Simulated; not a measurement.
# Heat capacity of AlN from its phonons

AlN (space group Fm3̄m, No. 225), a = 4.008 Å. The phonons behind the curve were computed with LDA from force constants that density-functional perturbation theory gave on 4 × 4 × 4 wavevectors (a plane-wave cutoff of 420 eV and 8 × 8 × 8 k-points), at the computed lattice constants.

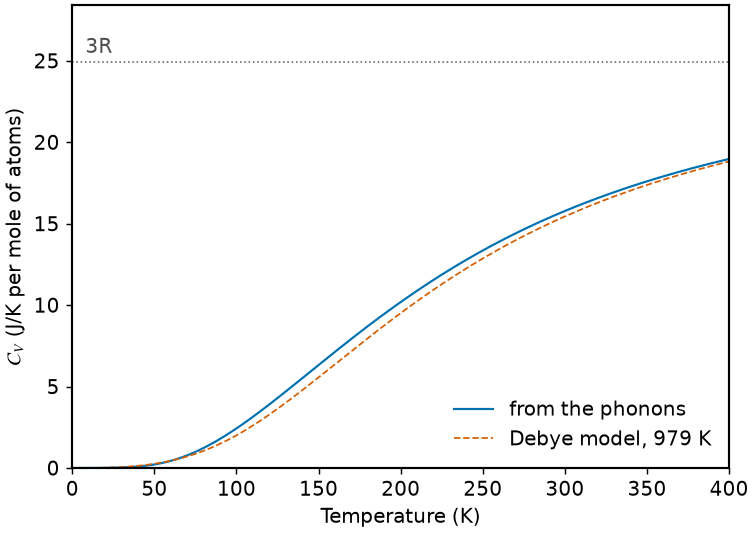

At 300 K the heat capacity is 15.8 J/K per mole of atoms, 63 % of the classical 3R = 24.9. Half of 3R is reached at 235 K. The highest phonon frequency is 897 cm⁻¹, which corresponds to 1291 K: far below that temperature the stiffest modes are hardly excited. The dashed line is a Debye model with 979 K, taken from the second moment of the spectrum. It departs most near 158 K, where it is 0.8 J/K lower than the sum over the computed modes. The calculation is harmonic and at constant volume, so a measured heat capacity at constant pressure lies somewhat higher at high temperature.

AlN normally takes another structure (P6₃mc).

Run time: 46 s on 2 threads of Arm Neoverse N1, shared host (DFPT phonons, LDA, AlN, 2 atoms, k-mesh 8×8×8, cutoff 420 eV, q-mesh 4×4×4).
